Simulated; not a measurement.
# Collinear magnetic orders of EuAg2Ge2

Aim: find out whether EuAg2Ge2 carries moments, and which collinear order costs least.

Calculated with an electronic-structure code; LDA with U = 6 eV on Eu f; plane-wave spin-polarised DFT, collinear, default PAW files, self-consistent single point.

## (1) Set-up

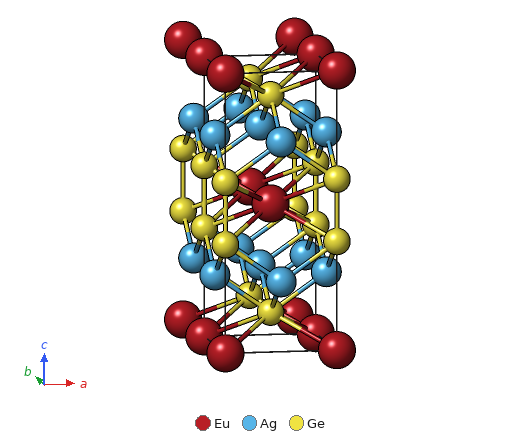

The starting structure, seen slightly off an axis (europium red, silver blue, germanium yellow). 1×2×1 cells are drawn. This picture shows the conventional cell, with its axes. Some periodic images of atoms are drawn too.

## (2) Run 1 (ferro +)

A self-consistent run from these starting moments shows which magnetic state they lead to.

All moments start parallel, the simplest order.

Contents of input.yaml:

```yaml
crystal:
  lattice:
    - [-2.18497737, 2.18497737, 5.44799773]
    - [2.18497737, -2.18497737, 5.44799773]
    - [2.18497737, 2.18497737, -5.44799773]
  atoms:
    - { symbol: Eu, position: [0.0, 0.0, 0.0], spin: 7.0 }
    - { symbol: Ag, position: [0.75, 0.25, 0.5] }
    - { symbol: Ag, position: [0.25, 0.75, 0.5] }
    - { symbol: Ge, position: [0.38854814, 0.38854814, 0.0] }
    - { symbol: Ge, position: [0.61145186, 0.61145186, 0.0] }
magnetization:
  spin_polarized: true
kpoints:
  mp_grid: { grid: [12, 12, 12] }
hamiltonian:
  xc: lda
  hubbard:
    sites: [{ species: Eu, l: f, u_eff: 6.0 }]
    projectors: ortho-atomic
scf:
  occupations: { method: fermi_dirac, width: 0.1 }
  lower_state_search: "off"
checkpoint:
  write: ground.run
  compress: false
  write_wavefunctions: false
  write_every: 100000
```

Launch:

```console
dft run input.yaml --threads 4 --pin off --max-ram 8192MiB --backend cpu --events-out ev --progress --plain --runs-dir out
```

Numbers of over 12 decimals in the logs are rounded to 6 here.

Log:

```text
basis.fft_grid_basis auto: the FFT boxes are laid along the combinations [[1, 0, 1], [0, 1, 1], [0, 0, 1]] of the cell's own vectors, 4.370, 4.370 and 6.263 Å long. The dense box has 30×30×45 points. Along the cell's own vectors, as sized, it would have 45×45×45, 2.25 times as many. Of the 16 symmetry operations that the crystal satisfies within crystal.symmetry.tolerance (time reversal apart; of a slab, those that k [...]
Engine: dft, aarch64-unknown-linux-gnu
Pseudopotentials: kind: paw
Pseudopotential: Eu, paw, valence charge 17, recommended cutoff 420 eV (normal), Eu.paw
Pseudopotential: Ag, paw, valence charge 19, recommended cutoff 420 eV (normal), Ag.paw
Pseudopotential: Ge, paw, valence charge 14, recommended cutoff 420 eV (normal), Ge.paw
Functional definition: SPW92
  exchange = slater_x
  correlation = pw_c
Crystal: 5 atoms, lattice volume = 104.038 Å³
Basis set: ecut = 420 eV, 2083 PW (Γ), FFT grids on a1+a3, a2+a3, a3
Bands: 54, of which v1, the nominal top of the filled ones, is band 42 counted from 1 (41 counted from 0)
Symmetry: 16 space group operations
Space group: I4/mmm (ITA 139), of the structure as read, at distance tolerance 4.7e-5 Å
Magnetic group: BNS 139.531 (UNI 1191), of the structure as read, at distance tolerance 4.7e-5 Å
k-points: 163 of 1728
Non-local potential: Eu, projectors of the file, l = 0: 3, l = 1: 2, l = 2: 2, l = 3: 3
Non-local potential: Ag, projectors of the file, l = 0: 3, l = 1: 2, l = 2: 2, l = 3: 1
Non-local potential: Ge, projectors of the file, l = 0: 2, l = 1: 2, l = 2: 3, l = 3: 1
PAW form: soft (Blöchl's): semilocal exchange-correlation on the pseudo side does not see the compensation charge
PAW frozen core: Eu, regenerated for the run's functional, and the local potential with it (the file was generated under x = pbe(κ = 0.804, μ = 0.219515), c = pbe(β = 0.066725))
PAW frozen core: Ag, regenerated for the run's functional, and the local potential with it (the file was generated under x = pbe(κ = 0.804, μ = 0.219515), c = pbe(β = 0.066725))
PAW frozen core: Ge, regenerated for the run's functional, and the local potential with it (the file was generated under x = pbe(κ = 0.804, μ = 0.219515), c = pbe(β = 0.066725))
PAW one-centre angular grid: Eu, 590 points (default); XC on 64 Gauss nodes
PAW one-centre angular grid: Ag, 590 points (default); XC on 64 Gauss nodes
PAW one-centre angular grid: Ge, 590 points (default); XC on 64 Gauss nodes
Initial density: superposition of atomic densities (chi_scale 0.1, normalization cell)
Starting moments: Σ|m| = 7 μB on 1 of 5 sites
Initial wavefunctions: pseudopotential atomic-orbital guess
Functional: x = slater, c = lda
SCF iter   1: F=—  HF=-31916.064820 eV  |F-HF|=—  |Δ(HF+E_count)|=         —  Δρ=2.09e-1 (↑2.09e-1 ↓1.57e-1)  dr2=1.64e1  dr2_m=3.00e1  M=7.334 μB ∫|m|=7.529 μB  β_m=1.00  ethr=3.10e-3  ⟨swp⟩=6.0  Hψ=56884  notcnv=0  defer=17
preconditioner: auto → Kerker (q_TF=auto, 2.627 Å⁻¹)  [metal: Δε(μ)=0.004 eV  Ē_g=15.308 eV  σ=0.100 eV  W_gap=0.01  n_scr=32 (ndim 8)  ℏωp=29.4 eV  f_vac=0.000  D(μ)=1.82/eV (n_scr^D=10)]
spin=Collinear: Kerker preconditioning applied to the charge; magnetization (m = ρ↑ − ρ↓) channel mixes plain (no charge-response kernel on spin).
SCF iter   2: F=—  HF=-31907.560906 eV  |F-HF|=—  |Δ(HF+E_count)|=    8.50e0  Δρ=4.15e-2 (↑4.15e-2 ↓2.22e-2)  dr2=3.66e0  dr2_m=5.65e-1  M=7.112 μB ∫|m|=7.284 μB  β_m=1.00  ethr=3.10e-3  ⟨swp⟩=3.0  Hψ=41164  notcnv=0  defer=1514
SCF iter   3: F=—  HF=-31909.631908 eV  |F-HF|=—  |Δ(HF+E_count)|=    2.07e0  Δρ=1.24e-2 (↑1.24e-2 ↓8.39e-3)  dr2=5.97e-1  dr2_m=1.53e-2  M=7.053 μB ∫|m|=7.183 μB  β_m=1.00  ethr=3.10e-3  ⟨swp⟩=3.0  Hψ=29206  notcnv=0  defer=1517
SCF iter   4: F=—  HF=-31912.060071 eV  |F-HF|=—  |Δ(HF+E_count)|=    2.43e0  Δρ=1.19e-2 (↑1.19e-2 ↓6.61e-3)  dr2=2.75e-1  dr2_m=2.23e-2  M=7.010 μB ∫|m|=7.116 μB  β_m=0.30  ethr=7.19e-4  ⟨swp⟩=3.7  Hψ=34511  notcnv=0  defer=1516
SCF iter   5: F=—  HF=-31913.990042 eV  |F-HF|=—  |Δ(HF+E_count)|=    1.93e0  Δρ=3.93e-3 (↑2.17e-3 ↓3.93e-3)  dr2=2.82e-2  dr2_m=4.78e-3  M=7.031 μB ∫|m|=7.135 μB  β_m=1.00  ethr=3.32e-4  ⟨swp⟩=2.3  Hψ=30952  notcnv=0  defer=1455
SCF iter   6: F=—  HF=-31914.625985 eV  |F-HF|=—  |Δ(HF+E_count)|=   6.36e-1  Δρ=1.94e-3 (↑1.65e-3 ↓1.94e-3)  dr2=1.24e-2  dr2_m=3.61e-4  M=7.029 μB ∫|m|=7.128 μB  β_m=1.00  ethr=3.39e-5  ⟨swp⟩=2.2  Hψ=28993  notcnv=0  defer=1455
SCF iter   7: F=—  HF=-31914.883632 eV  |F-HF|=—  |Δ(HF+E_count)|=   2.58e-1  Δρ=4.56e-3 (↑4.56e-3 ↓8.54e-4)  dr2=1.81e-2  dr2_m=5.28e-3  M=7.010 μB ∫|m|=7.107 μB  β_m=0.30  ethr=1.49e-5  ⟨swp⟩=2.5  Hψ=31395  notcnv=0  defer=1455
SCF iter   8: F=—  HF=-31914.978052 eV  |F-HF|=—  |Δ(HF+E_count)|=   9.44e-2  Δρ=2.19e-3 (↑2.19e-3 ↓7.19e-4)  dr2=4.79e-3  dr2_m=1.34e-3  M=7.017 μB ∫|m|=7.113 μB  β_m=1.00  ethr=1.49e-5  ⟨swp⟩=2.0  Hψ=26186  notcnv=0  defer=1454
SCF iter   9: F=—  HF=-31915.033477 eV  |F-HF|=—  |Δ(HF+E_count)|=   5.54e-2  Δρ=4.43e-4 (↑2.89e-4 ↓4.43e-4)  dr2=2.96e-4  dr2_m=6.32e-5  M=7.021 μB ∫|m|=7.116 μB  β_m=1.00  ethr=5.77e-6  ⟨swp⟩=2.2  Hψ=27548  notcnv=0  defer=1454
SCF iter  10: F=—  HF=-31915.055617 eV  |F-HF|=—  |Δ(HF+E_count)|=   2.21e-2  Δρ=7.60e-4 (↑7.60e-4 ↓2.40e-4)  dr2=7.19e-4  dr2_m=8.39e-5  M=7.024 μB ∫|m|=7.119 μB  β_m=1.00  ethr=3.57e-7  ⟨swp⟩=2.5  Hψ=28523  notcnv=0  defer=1454
SCF iter  11: F=—  HF=-31915.067634 eV  |F-HF|=—  |Δ(HF+E_count)|=   1.20e-2  Δρ=1.86e-4 (↑1.86e-4 ↓1.67e-4)  dr2=7.51e-5  dr2_m=7.77e-6  M=7.022 μB ∫|m|=7.116 μB  β_m=0.30  ethr=3.57e-7  ⟨swp⟩=2.0  Hψ=27594  notcnv=0  defer=1454
Mixer restart at iter 11: flushing history
spin-set hold released at iteration 11 (settled: charge residual and site-moment steps within their bounds): the magnetisation degrees of freedom join the quasi-Newton model from the next iteration; the mixer history was flushed
SCF iter  12: F=—  HF=-31915.073377 eV  |F-HF|=—  |Δ(HF+E_count)|=   5.74e-3  Δρ=1.95e-4 (↑1.24e-4 ↓1.95e-4)  dr2=5.63e-5  dr2_m=9.99e-6  M=7.022 μB ∫|m|=7.116 μB  β_m=0.65  ethr=9.05e-8  ⟨swp⟩=2.0  Hψ=28544  notcnv=0  defer=1454
SCF iter  13: F=—  HF=-31915.079178 eV  |F-HF|=—  |Δ(HF+E_count)|=   5.80e-3  Δρ=2.30e-4 (↑2.30e-4 ↓9.77e-5)  dr2=1.23e-5  dr2_m=2.54e-5  M=7.022 μB ∫|m|=7.115 μB  β_m=0.72  ethr=6.79e-8  ⟨swp⟩=3.0  Hψ=29525  notcnv=0  defer=1454
SCF iter  14: F=—  HF=-31915.079179 eV  |F-HF|=—  |Δ(HF+E_count)|=   1.41e-6  Δρ=4.03e-5 (↑3.22e-5 ↓4.03e-5)  dr2=4.35e-6  dr2_m=3.57e-7  M=7.022 μB ∫|m|=7.115 μB  β_m=0.68  ethr=1.48e-8  ⟨swp⟩=2.2  Hψ=27103  notcnv=0  defer=1454
SCF iter  15: F=—  HF=-31915.079177 eV  |F-HF|=—  |Δ(HF+E_count)|=   1.51e-6  Δρ=2.48e-5 (↑2.48e-5 ↓1.26e-5)  dr2=1.93e-7  dr2_m=3.12e-7  M=7.022 μB ∫|m|=7.115 μB  β_m=0.80  ethr=5.24e-9  ⟨swp⟩=2.0  Hψ=26252  notcnv=0  defer=1454
iter 16 met the thresholds in force, and the SCF goes on: an eigenvalue changes by 0.83 meV, over its tolerance of 0.50 meV (output.eigenvalues, Limitations)
SCF iter  16: F=-31915.079178 eV  HF=-31915.079178 eV  |F-HF|=3.11e-9  |Δ(HF+E_count)|=   2.39e-7  Δρ=8.18e-6 (↑8.18e-6 ↓6.37e-6)  dr2=5.92e-8  dr2_m=4.02e-8  M=7.022 μB ∫|m|=7.115 μB  β_m=0.75  ethr=1.20e-10  ⟨swp⟩=11.8  Hψ=70127  notcnv=0
SCF iter  17: F=-31915.079178 eV  HF=-31915.079178 eV  |F-HF|=3.22e-9  |Δ(HF+E_count)|=   3.91e-8  Δρ=1.39e-6 (↑1.16e-6 ↓1.39e-6)  dr2=9.80e-9  dr2_m=7.46e-10  M=7.022 μB ∫|m|=7.115 μB  ethr=7.13e-11  ⟨swp⟩=1.2  Hψ=47096  notcnv=0
SCF 1 converged in 17 iterations: F = -31915.079178 eV  dr2 = 9.80e-9
  greatest PAW one-centre occupation: 1.003 electrons in one spin orbital (limit 2), on the Ag atom at site 2 (counted from 0), in its partial waves of l = 0
SCF converged after 17 iterations
an eigenvalue changed by more than its tolerance at an iteration that met the thresholds in force, so the SCF went on 1 time: the last check found none over its tolerance
Magnetization: 7.0219 μB (45.0110 up, 37.9890 down)
Absolute magnetization: 7.1146 μB (∫|ρ↑−ρ↓|, with the PAW one-centre terms)
Spin contamination: 0.0666 ħ² per cell (⟨S²⟩ above its minimum at these occupations)
Per-site moments (μB) at R_I (Å): [(6.917955, 1.369535), (-0.00536632, 1.095502), (-0.00536632, 1.095502), (-0.010282, 1.001863), (-0.010282, 1.001863)]
Free energy (F): -31915.079178 eV
Harris-Foulkes:  -31915.079178 eV  (|F-HF|=3.22e-9)
Internal energy: -31915.031228 eV  (E = F + TS)
E sigma→0 (E₀):  -31915.055203 eV
Entropy (-TS):   -0.047950 eV (-9.590 meV/atom)
Fermi energy:    12.888051 eV
--- Per-component energies (eV) ---
  E_band       = -796.888135
  E_kinetic    = 1628.716814
  E_local      = -11618.805380  (includes V_loc(G=0)·N_el)
  E_nonlocal   = 1500.431419
  E_hartree    = 5102.363933
  E_xc         = -693.902391
  E_vxc        = -802.599217  (∫ρ·V_xc dr)
  E_hubbard    = 0.198803  (on-site DFT+U / exact-exchange correction)
  E_vhub       = -20.450254  (the Hubbard potential's part of the band-sum identity)
  E_paw        = -17613.699591  (= ΣΔE_a)
  E_vpaw       = -1688.910956  (= ΣTr[D̂ρ^β])
  E_aug_tail   = 0.000958  (compensation charges beyond the density's cutoff)
  E_ewald      = -10226.736950
  E_core_change = 6.401156  (= ΣΔE_core)
  E_smearing   = -0.047950  (= −TS)
  E_closure    = 0.000000  (closes the sum)
  Σ components = -31915.079178   (vs F -31915.079178, Δ=0.00e0)
Occupation matrices written to <dir>
```

Wall time 52 s (4 threads of Arm Neoverse V1, shared host); peak memory 1.6 GiB; 3.3 min of CPU time.

Site moment by atom:

| atom | site moment (μB) |
| --- | --- |
| Eu1 | 6.92 |
| Ag2 | -0.01 |
| Ag3 | -0.01 |
| Ge4 | -0.01 |
| Ge5 | -0.01 |

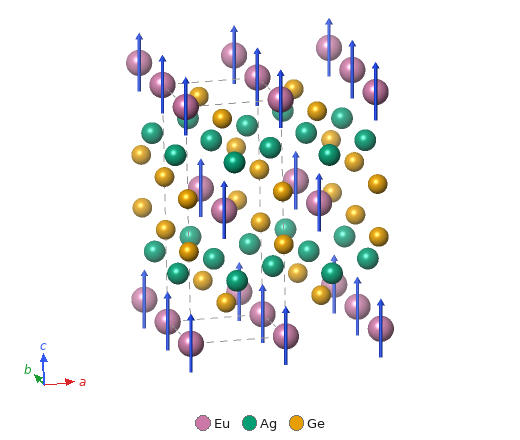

Site moment as arrows, the longest 6.92 μB. Up and down stand for the sign. Arrows give size and sign along the axis of quantisation, drawn up and down the page. 2×2×1 conventional cells are drawn. Some periodic images of atoms are drawn too.

The run ends ferromagnetic, with moments up to 6.92 μB.

## (3) Run 2 (antiferro q=(0,0,1/2) +−)

Wavevectors q are in fractions of the reciprocal vectors of the first cell as typed.

Opposed moments come next; the k mesh has the same density, so that energies compare.

The cell is doubled to 10 atoms to hold this order.

input.yaml, the sections that differ from step 2:

```yaml
crystal:
  lattice:
    - [-2.18497737, 2.18497737, 5.44799773]
    - [2.18497737, -2.18497737, 5.44799773]
    - [4.36995474, 4.36995474, -10.89599546]
  atoms:
    - { symbol: Eu, position: [0.0, 0.0, 0.0], spin: 7.0 }
    - { symbol: Eu, position: [0.0, 0.0, 0.5], spin: -7.0 }
    - { symbol: Ag, position: [0.75, 0.25, 0.25] }
    - { symbol: Ag, position: [0.75, 0.25, 0.75] }
    - { symbol: Ag, position: [0.25, 0.75, 0.25] }
    - { symbol: Ag, position: [0.25, 0.75, 0.75] }
    - { symbol: Ge, position: [0.38854814, 0.38854814, 0.0] }
    - { symbol: Ge, position: [0.38854814, 0.38854814, 0.5] }
    - { symbol: Ge, position: [0.61145186, 0.61145186, 0.0] }
    - { symbol: Ge, position: [0.61145186, 0.61145186, 0.5] }
kpoints:
  mp_grid: { grid: [12, 12, 6] }
# magnetization, hamiltonian, scf, checkpoint: as in step 2
```

Log:

```text
[...]
Crystal: 10 atoms, lattice volume = 208.075 Å³
Basis set: ecut = 420 eV, 4113 PW (Γ)
Bands: 108, of which v1, the nominal top of the filled ones, is band 83 counted from 1 (82 counted from 0)
Symmetry: 8 space group operations
[...]
k-points: 154 of 864
[...]
Starting moments: Σ|m| = 14 μB on 2 of 10 sites
Starting magnetic order: antiferromagnet; a translation exchanges its spin sublattices: spin-degenerate at every k-point
[...]
SCF iter   1: F=—  HF=-63832.218849 eV  |F-HF|=—  |Δ(HF+E_count)|=         —  Δρ=1.85e-1 (↑1.85e-1 ↓1.85e-1)  dr2=3.30e1  dr2_m=6.01e1  M=0.000 μB ∫|m|=14.951 μB  β_m=1.00  ethr=3.10e-3  ⟨swp⟩=5.0  Hψ=51410  notcnv=0  defer=721
[...]
SCF iter  17: F=-63830.160839 eV  HF=-63830.160839 eV  |F-HF|=7.95e-9  |Δ(HF+E_count)|=   7.28e-8  Δρ=1.23e-6 (↑1.23e-6 ↓1.23e-6)  dr2=2.12e-8  dr2_m=1.23e-9  M=0.000 μB ∫|m|=14.204 μB  ethr=6.02e-11  ⟨swp⟩=12.9  Hψ=75987  notcnv=0
SCF 1 converged in 17 iterations: F = -63830.160839 eV  dr2 = 2.12e-8
[...]
SCF converged after 17 iterations
Magnetization: 0.0000 μB (83.0000 up, 83.0000 down)
Absolute magnetization: 14.2102 μB (∫|ρ↑−ρ↓|, with the PAW one-centre terms)
[...]
Per-site moments (μB) at R_I (Å): [(6.920756, 1.369535), (-6.920756, 1.369535), (-2.4413678942193756e-16, 1.095502), (-5.929577178097731e-17, 1.095502), (8.529441722310967e-17, 1.095502), (-3.7599974239519455e-16, 1.095502), (0.00246502, 1.001863), (-0.00246502, 1.001863), (0.00246502, 1.001863), (-0.00246502, 1.001863)]
Free energy (F): -63830.160839 eV
[...]
Internal energy: -63830.065384 eV  (E = F + TS)
E sigma→0 (E₀):  -63830.113112 eV
Entropy (-TS):   -0.095455 eV (-9.546 meV/atom)
Fermi energy:    12.889068 eV
[...]
Occupation matrices written to <dir>
```

The job ended after 99 s (4 threads; peak memory 4.7 GiB; 6.5 min of CPU time).

Site moment by atom:

| atom | site moment (μB) |
| --- | --- |
| Eu1 | 6.92 |
| Eu2 | -6.92 |
| Ag3 | 0.00 |
| Ag4 | 0.00 |
| Ag5 | 0.00 |
| Ag6 | 0.00 |
| Ge7 | 0.00 |
| Ge8 | 0.00 |
| Ge9 | 0.00 |
| Ge10 | 0.00 |

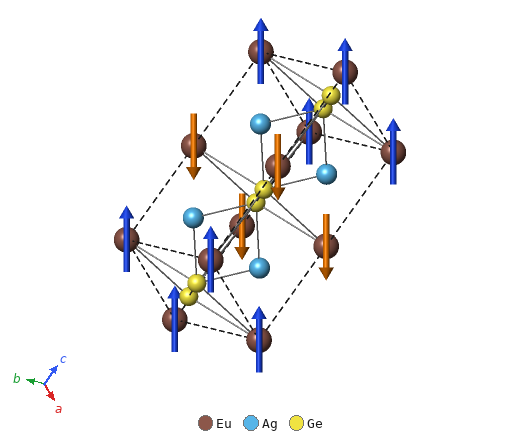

Site moment as arrows, the longest 6.92 μB. Up and down stand for the sign. Arrows give size and sign along the axis of quantisation, drawn up and down the page. The two directions have two colours. Bonds to atoms that aren't drawn are left out. Some periodic images of atoms are drawn too.

The run ends antiferromagnetic, with moments up to 6.92 μB, 0.248 meV an atom below the first run in free energy.

(Part 1 of 2 ends here.)

[Logs and program files are shortened in this print: banners, set-up blocks, solver, clock and traceback lines can be left out without a mark of their own.]

[Logs are printed without paths, hosts, clocks, repeated set-up lines and the standing remarks that a program may print on its own settings, such as how far it seeks lower states.]

[Hosts, paths, dates, database ids (printed as entryN), source tags and the programs' standing remarks are cut or masked in the printed files.]

[Where a cell is said to come from a database of computed structures, the database is the Materials Project.]
